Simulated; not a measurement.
**Run report: MgSe, phonon calculation**

MgSe (P6₃mc, 4 atoms in the cell), computed with DFT, r2SCAN, PAW with the program's default frozen-core files, scalar-relativistic; harmonic phonons by finite displacements, no spin polarisation.

The structure derives from a Materials Project entry. It belongs to a series of runs on one base structure; here: zone-centre phonons by PAW under -2 GPa. Figures and captions count atoms from 1; the log counts them from 0 in places.

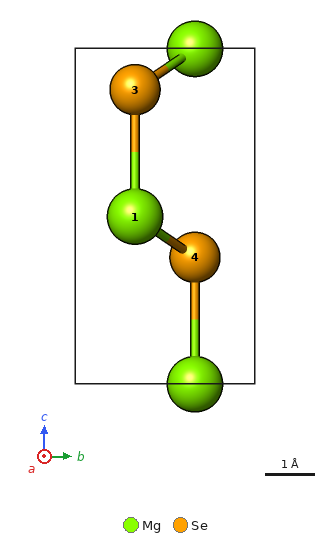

*The structure (ball-and-stick view of the cell of the calculation, along the a axis; atoms are numbered from 1 in the order of the input).*

## Input
```yaml
crystal:
  lattice:
    - [4.28296285096, 0.0, 0.0]
    - [-2.14148142548, 3.70915463239, 0.0]
    - [0.0, 0.0, 6.91951296001]
  atoms:
    - { symbol: Mg, position: [0.666666666667, 0.333333333333, 0.498284678934] }
    - { symbol: Mg, position: [0.333333333333, 0.666666666667, 0.998284678934] }
    - { symbol: Se, position: [0.666666666667, 0.333333333333, 0.876715321066] }
    - { symbol: Se, position: [0.333333333333, 0.666666666667, 0.376715321066] }
kpoints:
  mp_grid: { grid: [6, 6, 4] }
scf:
  occupations: { method: fixed }
hamiltonian:
  xc: r2scan
  pseudopotentials: { kind: paw }
phonons:
  supercell: [1, 1, 1]
```

Launch command:
```bash
dft run input.yaml --threads 1 --pin off --max-ram 3072MiB --backend cpu --events-out ev --progress --plain --runs-dir out
```

## Output
```
Engine: dft, x86_64-unknown-linux-gnu
Pseudopotentials: kind: paw
Pseudopotential: Mg, paw, valence charge 10, recommended cutoff 500 eV (meta_gga), Mg.paw
Pseudopotential: Se, paw, valence charge 16, recommended cutoff 500 eV (meta_gga), Se.paw
Functional definition: r2SCAN
  parameter k0 = 0.174
  parameter k1 = 0.065
  parameter a1 = 4.9479
  exchange = r2scan_x(k0 = k0, k1 = k1, a1 = a1)
  correlation = r2scan_c
Crystal: 4 atoms, lattice volume = 109.925 Å³
Basis set: ecut = 500 eV, 2803 PW (Γ), exchange–correlation on 160×160×270 points (125 copies of the dense FFT grid, shifted against one another)
Bands: 32, of which v1, the nominal top of the filled ones, is band 26 counted from 1 (25 counted from 0)
Symmetry: 12 space group operations
k-points: 21 of 144 (time reversal used)
Non-local potential: Mg, projectors of the file, l = 0: 3, l = 1: 2, l = 2: 1
Non-local potential: Se, projectors of the file, l = 0: 2, l = 1: 2, l = 2: 3, l = 3: 1
PAW form: soft (Blöchl's): semilocal exchange-correlation on the pseudo side does not see the compensation charge
PAW frozen core: Mg, regenerated for the run's functional (the file was generated under x = pbe(κ = 0.804, μ = 0.2195149727645171), c = pbe(β = 0.06672455060314922))
PAW frozen core: Se, regenerated for the run's functional (the file was generated under x = pbe(κ = 0.804, μ = 0.2195149727645171), c = pbe(β = 0.06672455060314922))
PAW one-centre angular grid: Mg, 302 points (default); XC on 224 Gauss nodes
PAW one-centre angular grid: Se, 590 points (default); XC on 160 Gauss nodes
Initial density: superposition of atomic densities (neutral atoms: chi_scale 0, normalization atom), corrected by the library's trained network
Initial wavefunctions: pseudopotential atomic-orbital guess
Functional: x = r2scan, c = r2scan; τ floored in thin density (d = 2e-4 eV/Å³)
SCF iter   1: F=—  HF=-14814.887687 eV  |F-HF|=—  |Δ(HF+E_count)|=         —  Δρ=5.39e-3  dr2=2.10e-2  dr2_τ=1.26e-2  ethr=1.77e-3  ⟨swp⟩=4.9  Hψ=2301  notcnv=0  defer=76
preconditioner: auto → Resta (q_TF=auto, 2.408 Å⁻¹)  ε∞=2.8  [insulator: Δε(μ)=3.149 eV  Ē_g=10.593 eV  n_scr=22 (ndim 8)  ℏωp=14.2 eV  f_vac=0.131  ε∞_Penn≈2.8]
SCF iter   2: F=—  HF=-14814.926420 eV  |F-HF|=—  |Δ(HF+E_count)|=   3.87e-2  Δρ=2.43e-3  dr2=5.99e-3  dr2_τ=1.39e-4  ethr=4.03e-5  ⟨swp⟩=3.0  Hψ=1473  notcnv=0  defer=83
SCF iter   3: F=—  HF=-14814.926498 eV  |F-HF|=—  |Δ(HF+E_count)|=   7.78e-5  Δρ=7.07e-4  dr2=7.50e-4  dr2_τ=1.43e-5  ethr=1.15e-5  ⟨swp⟩=3.0  Hψ=1223  notcnv=0  defer=83
SCF iter   4: F=—  HF=-14814.926541 eV  |F-HF|=—  |Δ(HF+E_count)|=   4.34e-5  Δρ=2.02e-4  dr2=4.69e-5  dr2_τ=1.54e-6  ethr=1.44e-6  ⟨swp⟩=2.0  Hψ=837  notcnv=0  defer=83
SCF iter   5: F=—  HF=-14814.926540 eV  |F-HF|=—  |Δ(HF+E_count)|=   1.19e-6  Δρ=5.32e-5  dr2=4.41e-6  dr2_τ=8.58e-8  ethr=9.02e-8  ⟨swp⟩=2.0  Hψ=1138  notcnv=0  defer=39
SCF iter   6: F=—  HF=-14814.926542 eV  |F-HF|=—  |Δ(HF+E_count)|=   2.19e-6  Δρ=9.30e-6  dr2=1.01e-7  dr2_τ=2.09e-9  ethr=8.48e-9  ⟨swp⟩=2.9  Hψ=1126  notcnv=0  defer=38
SCF iter   7: F=—  HF=-14814.926542 eV  |F-HF|=—  |Δ(HF+E_count)|=   9.67e-8  Δρ=1.27e-6  dr2=2.73e-9  dr2_τ=3.28e-11  ethr=1.94e-10  ⟨swp⟩=2.1  Hψ=850  notcnv=0  defer=38
SCF iter   8: F=—  HF=-14814.926542 eV  |F-HF|=—  |Δ(HF+E_count)|=   2.26e-9  Δρ=3.88e-7  dr2=1.47e-10  dr2_τ=9.11e-12  ethr=5.25e-12  ⟨swp⟩=2.0  Hψ=812  notcnv=0  defer=38
SCF iter   9: F=-14814.926542 eV  HF=-14814.926542 eV  |F-HF|=5.46e-12  |Δ(HF+E_count)|=  6.18e-11  Δρ=5.63e-8  dr2=3.66e-12  dr2_τ=1.61e-13  ethr=1.00e-12  ⟨swp⟩=9.8  Hψ=3247  notcnv=0
SCF 1 converged in 9 iterations: F = -14814.926542 eV  dr2 = 3.66e-12
  greatest PAW one-centre occupation: 1.000 electrons in one spin orbital (limit 2), on the Mg atom at site 1 (counted from 0), in its partial waves of l = 0
Initial density: handed on by an earlier stage of this run
Initial wavefunctions: those handed on with the density
iter 1 solved again at ethr=1.00e-12 eV; its pass at ethr=3.10e-3 eV (dr2=3.69e-12 eV) is discarded
SCF iter   1: F=—  HF=-14814.926542 eV  |F-HF|=—  |Δ(HF+E_count)|=         —  Δρ=5.62e-8  dr2=3.66e-12  dr2_τ=1.61e-13  ethr=1.00e-12  ⟨swp⟩=1.8  Hψ=2438  notcnv=0
preconditioner: auto → Resta (q_TF=auto, 2.408 Å⁻¹)  ε∞=2.8  [insulator: Δε(μ)=3.155 eV  Ē_g=10.530 eV  n_scr=22 (ndim 8)  ℏωp=14.2 eV  f_vac=0.133  ε∞_Penn≈2.8]
SCF iter   2: F=-14814.926542 eV  HF=-14814.926542 eV  |F-HF|=3.64e-12  |Δ(HF+E_count)|=  1.82e-12  Δρ=3.05e-8  dr2=1.23e-12  dr2_τ=3.09e-14  ethr=1.00e-12  ⟨swp⟩=3.1  Hψ=1809  notcnv=0
SCF 2 converged in 2 iterations: F = -14814.926542 eV  dr2 = 1.23e-12
Symmetry: 2 space group operations
k-points: 47 of 144 (time reversal used)
iter 1 solved again at ethr=3.19e-9 eV; its pass at ethr=3.10e-3 eV (dr2=1.66e-6 eV) is discarded
SCF iter   1: F=—  HF=-14814.926524 eV  |F-HF|=—  |Δ(HF+E_count)|=         —  Δρ=3.76e-5  dr2=2.08e-6  dr2_τ=7.06e-8  ethr=3.19e-9  ⟨swp⟩=3.1  Hψ=6231  notcnv=0  defer=82
preconditioner: auto → Resta (q_TF=auto, 2.408 Å⁻¹)  ε∞=2.8  [insulator: Δε(μ)=3.154 eV  Ē_g=10.531 eV  n_scr=22 (ndim 8)  ℏωp=14.2 eV  f_vac=0.133  ε∞_Penn≈2.8]
SCF iter   2: F=—  HF=-14814.926525 eV  |F-HF|=—  |Δ(HF+E_count)|=   7.70e-7  Δρ=2.04e-5  dr2=5.39e-7  dr2_τ=1.08e-8  ethr=3.19e-9  ⟨swp⟩=2.0  Hψ=1746  notcnv=0  defer=82
SCF iter   3: F=—  HF=-14814.926525 eV  |F-HF|=—  |Δ(HF+E_count)|=   2.45e-7  Δρ=4.04e-6  dr2=1.99e-8  dr2_τ=3.03e-10  ethr=1.04e-9  ⟨swp⟩=2.0  Hψ=1798  notcnv=0  defer=82
SCF iter   4: F=—  HF=-14814.926525 eV  |F-HF|=—  |Δ(HF+E_count)|=   2.88e-8  Δρ=1.00e-6  dr2=1.74e-9  dr2_τ=2.74e-11  ethr=3.82e-11  ⟨swp⟩=2.0  Hψ=1822  notcnv=0  defer=82
SCF iter   5: F=—  HF=-14814.926525 eV  |F-HF|=—  |Δ(HF+E_count)|=  8.44e-10  Δρ=2.55e-7  dr2=1.02e-10  dr2_τ=3.97e-12  ethr=3.35e-12  ⟨swp⟩=2.0  Hψ=2544  notcnv=0  defer=82
SCF iter   6: F=—  HF=-14814.926525 eV  |F-HF|=—  |Δ(HF+E_count)|=  1.64e-11  Δρ=9.64e-8  dr2=1.54e-11  dr2_τ=8.55e-13  ethr=1.00e-12  ⟨swp⟩=2.0  Hψ=2550  notcnv=0  defer=82
SCF iter   7: F=-14814.926525 eV  HF=-14814.926525 eV  |F-HF|=5.46e-12  |Δ(HF+E_count)|=  1.82e-12  Δρ=3.38e-8  dr2=1.84e-12  dr2_τ=5.63e-14  ethr=1.00e-12  ⟨swp⟩=5.0  Hψ=5734  notcnv=0
SCF 3 converged in 7 iterations: F = -14814.926525 eV  dr2 = 1.84e-12
  greatest PAW one-centre occupation: 1.000 electrons in one spin orbital (limit 2), on the Mg atom at site 0 (counted from 0), in its partial waves of l = 0
iter 1 solved again at ethr=1.00e-12 eV; its pass at ethr=3.10e-3 eV (dr2=4.23e-10 eV) is discarded
SCF iter   1: F=—  HF=-14814.926527 eV  |F-HF|=—  |Δ(HF+E_count)|=         —  Δρ=1.78e-6  dr2=4.16e-10  dr2_τ=9.11e-10  ethr=1.00e-12  ⟨swp⟩=3.0  Hψ=6323  notcnv=0  defer=82
preconditioner: auto → Resta (q_TF=auto, 2.408 Å⁻¹)  ε∞=2.8  [insulator: Δε(μ)=3.156 eV  Ē_g=10.530 eV  n_scr=22 (ndim 8)  ℏωp=14.2 eV  f_vac=0.133  ε∞_Penn≈2.8]
SCF iter   2: F=—  HF=-14814.926527 eV  |F-HF|=—  |Δ(HF+E_count)|=  7.42e-10  Δρ=9.18e-7  dr2=1.18e-10  dr2_τ=4.45e-12  ethr=1.00e-12  ⟨swp⟩=2.0  Hψ=1796  notcnv=0  defer=82
SCF iter   3: F=-14814.926527 eV  HF=-14814.926527 eV  |F-HF|=1.82e-12  |Δ(HF+E_count)|=  2.11e-10  Δρ=4.39e-8  dr2=2.15e-12  dr2_τ=7.69e-14  ethr=1.00e-12  ⟨swp⟩=4.5  Hψ=6232  notcnv=0
SCF 4 converged in 3 iterations: F = -14814.926527 eV  dr2 = 2.15e-12
iter 1 solved again at ethr=9.00e-9 eV; its pass at ethr=3.10e-3 eV (dr2=4.68e-6 eV) is discarded
SCF iter   1: F=—  HF=-14814.926528 eV  |F-HF|=—  |Δ(HF+E_count)|=         —  Δρ=3.99e-5  dr2=3.80e-6  dr2_τ=8.19e-8  ethr=9.00e-9  ⟨swp⟩=3.0  Hψ=5813  notcnv=0  defer=110
preconditioner: auto → Resta (q_TF=auto, 2.408 Å⁻¹)  ε∞=2.8  [insulator: Δε(μ)=3.156 eV  Ē_g=10.531 eV  n_scr=22 (ndim 8)  ℏωp=14.2 eV  f_vac=0.133  ε∞_Penn≈2.8]
SCF iter   2: F=—  HF=-14814.926528 eV  |F-HF|=—  |Δ(HF+E_count)|=   2.90e-8  Δρ=2.05e-5  dr2=7.56e-7  dr2_τ=1.24e-8  ethr=7.31e-9  ⟨swp⟩=2.0  Hψ=1696  notcnv=0  defer=111
SCF iter   3: F=—  HF=-14814.926528 eV  |F-HF|=—  |Δ(HF+E_count)|=   1.34e-7  Δρ=5.65e-6  dr2=5.00e-8  dr2_τ=6.29e-10  ethr=1.45e-9  ⟨swp⟩=2.0  Hψ=1785  notcnv=0  defer=114
SCF iter   4: F=—  HF=-14814.926528 eV  |F-HF|=—  |Δ(HF+E_count)|=   4.13e-8  Δρ=1.10e-6  dr2=2.59e-9  dr2_τ=3.71e-11  ethr=9.61e-11  ⟨swp⟩=2.0  Hψ=1802  notcnv=0  defer=114
SCF iter   5: F=—  HF=-14814.926528 eV  |F-HF|=—  |Δ(HF+E_count)|=   1.26e-9  Δρ=2.76e-7  dr2=1.09e-10  dr2_τ=2.46e-12  ethr=4.99e-12  ⟨swp⟩=2.0  Hψ=1853  notcnv=0  defer=114
SCF iter   6: F=—  HF=-14814.926528 eV  |F-HF|=—  |Δ(HF+E_count)|=  9.64e-11  Δρ=1.03e-7  dr2=2.07e-11  dr2_τ=1.12e-12  ethr=1.00e-12  ⟨swp⟩=2.0  Hψ=2550  notcnv=0  defer=114
SCF iter   7: F=-14814.926528 eV  HF=-14814.926528 eV  |F-HF|=0.00e0  |Δ(HF+E_count)|=  1.27e-11  Δρ=4.02e-8  dr2=1.76e-12  dr2_τ=4.61e-14  ethr=1.00e-12  ⟨swp⟩=5.0  Hψ=5661  notcnv=0
SCF 5 converged in 7 iterations: F = -14814.926528 eV  dr2 = 1.76e-12
iter 1 solved again at ethr=1.15e-12 eV; its pass at ethr=3.10e-3 eV (dr2=5.98e-10 eV) is discarded
SCF iter   1: F=—  HF=-14814.926526 eV  |F-HF|=—  |Δ(HF+E_count)|=         —  Δρ=1.76e-6  dr2=8.89e-10  dr2_τ=3.06e-9  ethr=1.15e-12  ⟨swp⟩=3.0  Hψ=6841  notcnv=0  defer=82
preconditioner: auto → Resta (q_TF=auto, 2.408 Å⁻¹)  ε∞=2.8  [insulator: Δε(μ)=3.154 eV  Ē_g=10.530 eV  n_scr=22 (ndim 8)  ℏωp=14.2 eV  f_vac=0.133  ε∞_Penn≈2.8]
SCF iter   2: F=—  HF=-14814.926526 eV  |F-HF|=—  |Δ(HF+E_count)|=   3.84e-9  Δρ=9.54e-7  dr2=2.85e-10  dr2_τ=3.21e-11  ethr=1.15e-12  ⟨swp⟩=2.0  Hψ=2641  notcnv=0  defer=82
SCF iter   3: F=—  HF=-14814.926526 eV  |F-HF|=—  |Δ(HF+E_count)|=  4.42e-10  Δρ=1.10e-7  dr2=1.74e-11  dr2_τ=1.40e-12  ethr=1.00e-12  ⟨swp⟩=2.0  Hψ=2588  notcnv=0  defer=82
SCF iter   4: F=-14814.926526 eV  HF=-14814.926526 eV  |F-HF|=1.82e-12  |Δ(HF+E_count)|=    0.00e0  Δρ=5.04e-8  dr2=2.51e-12  dr2_τ=7.34e-14  ethr=1.00e-12  ⟨swp⟩=5.0  Hψ=5734  notcnv=0
SCF 6 converged in 4 iterations: F = -14814.926526 eV  dr2 = 2.51e-12
SCF converged after 2 iterations
Free energy (F): -14814.926542 eV
Harris-Foulkes:  -14814.926542 eV  (|F-HF|=3.64e-12)
Internal energy: -14814.926542 eV  (E = F + TS)
E sigma→0 (E₀):  -14814.926542 eV
Fermi energy:    3.513082 eV
--- Per-component energies (eV) ---
  E_band       = -1623.464971
  E_kinetic    = 389.460436
  E_local      = -8947.927432  (includes V_loc(G=0)·N_el)
  E_nonlocal   = -1000.931860
  E_hartree    = 3942.337889
  E_xc         = -252.092050
  E_vxc        = -291.788245  (∫ρ·V_xc dr)
  E_paw        = -4442.364654  (= ΣΔE_a)
  E_vpaw       = 327.422429  (= ΣTr[D̂ρ^β])
  E_aug_tail   = -0.000418  (compensation charges beyond the density's cutoff)
  E_vtau       = 15.624330  (kinetic-family band-sum trace: ∫τ·v_τ [+ j·A + Jᵃ·Aᵃ] dr)
  E_ewald      = -4499.826496
  E_core_change = -3.581957  (= ΣΔE_core)
  E_smearing   = -0.000000  (= −TS)
  E_closure    = -0.000000  (closes the sum)
  Σ components = -14814.926542   (vs F -14814.926542, Δ=0.00e0)
--- Forces (eV/Å), atoms counted from 1 ---
  atom   1  Mg     0.00000000    -0.00000000     0.00070495
  atom   2  Mg     0.00000000     0.00000000     0.00070495
  atom   3  Se    -0.00000000    -0.00000000    -0.00071710
  atom   4  Se    -0.00000000     0.00000000    -0.00071710
  max |Σ_I F_I| component: 2.43e-5 eV/Å
--- Band table (eV; the first three rows and the last of 21) ---
  k-point 0: bands = ["-73.8415", "-73.8415", "-42.7237", "-42.7237", "-42.7236", "-42.7236", "-42.7233", "-42.7230", "-42.7188", "-42.7188", "-42.7187", "-42.7187", "-38.9425", "-38.9410", "-38.9389", "-38.9389", "-38.9386", "-38.9386", "-8.4119", "-7.8665", "0.4175", "3.0359", "3.0359", "3.4543", "3.4543", "3.5131", "6.6683", "7.9981", "10.8613", "10.8613", "11.4125", "11.8871"]
  k-point 1: bands = ["-73.8415", "-73.8415", "-42.7237", "-42.7237", "-42.7236", "-42.7236", "-42.7233", "-42.7230", "-42.7187", "-42.7187", "-42.7187", "-42.7187", "-38.9422", "-38.9412", "-38.9388", "-38.9388", "-38.9386", "-38.9386", "-8.3399", "-7.9555", "0.7446", "2.7953", "3.0934", "3.0934", "3.3890", "3.3890", "7.3868", "8.1218", "10.8514", "10.8514", "11.0351", "11.5357"]
  k-point 2: bands = ["-73.8415", "-73.8415", "-42.7237", "-42.7237", "-42.7237", "-42.7237", "-42.7232", "-42.7232", "-42.7187", "-42.7187", "-42.7187", "-42.7187", "-38.9417", "-38.9417", "-38.9387", "-38.9387", "-38.9387", "-38.9387", "-8.1561", "-8.1561", "1.6286", "1.6286", "3.2373", "3.2373", "3.2373", "3.2373", "8.1793", "8.1793", "10.9695", "10.9695", "11.0507", "11.0507"]
  k-point 20: bands = ["-73.8414", "-73.8414", "-42.7235", "-42.7235", "-42.7234", "-42.7234", "-42.7231", "-42.7231", "-42.7187", "-42.7187", "-42.7187", "-42.7187", "-38.9417", "-38.9417", "-38.9397", "-38.9397", "-38.9393", "-38.9393", "-7.7555", "-7.7555", "0.8144", "0.8144", "1.6518", "1.6518", "2.9780", "2.9780", "9.0967", "9.0967", "9.9257", "9.9257", "11.8196", "11.8196"]
--- Phonons: 4 displaced members + reference (amplitude 0.0025 Å, Σ member SCF iterations 21) ---
  symmetry images taken by strict's conditions (phonons.symmetry_images: auto; settled by no image being taken that strict refuses)
  ASR residual: 4.844e-4 → 0.000e0 eV/Å²; symmetrization residual: 2.279e-4 eV/Å²
  largest component of a force at the reference: 7.2e-4 eV/Å
  ASR residual per site (eV/Å²): 4.84e-4 4.84e-4 1.62e-4 1.62e-4
  Γ frequencies (cm⁻¹): 0.00 0.00 0.00 63.65 63.65 162.65 245.82 249.00 249.00 256.10 256.10 280.48
  density of states and harmonic sums: on the 17×17×9 q-mesh, interpolated from the force constants of a 1×1×1 supercell (no non-analytic term)
  largest difference from the sums on the solved wave vectors: F 4.76e-1 eV, S 7.34e-4 and C_V 2.58e-4 eV/K
  zero-point energy: 0.130238 eV/cell   skipped modes (ω ≤ 0): 3   left out of the sums: 9.61e-5 of the cell's modes: C_V's classical limit lies that fraction below 3 k_B per atom; for a crystal, a wire or a layer, F and S can be off by more, and a phonons.interpolated_qmesh denser along its periods is the remedy for the sampling
```

## Summary

| quantity | value |
| --- | --- |
| outcome | converged |
| space group (tolerance 0.01 Å) | P6₃mc (186) |
| electrons treated | 52 |
| free energy | −14814.9265 eV |
| Fermi energy | 3.513 eV |
| gap on the k-point mesh | 3.16 eV |
| largest force (length of the vector) | 0.001 eV/Å |
| hardware | 1 thread of Intel Xeon (Granite Rapids), 64 GiB of memory available, shared host |
| wall time | 57 s |
| peak memory | 0.87 GiB |
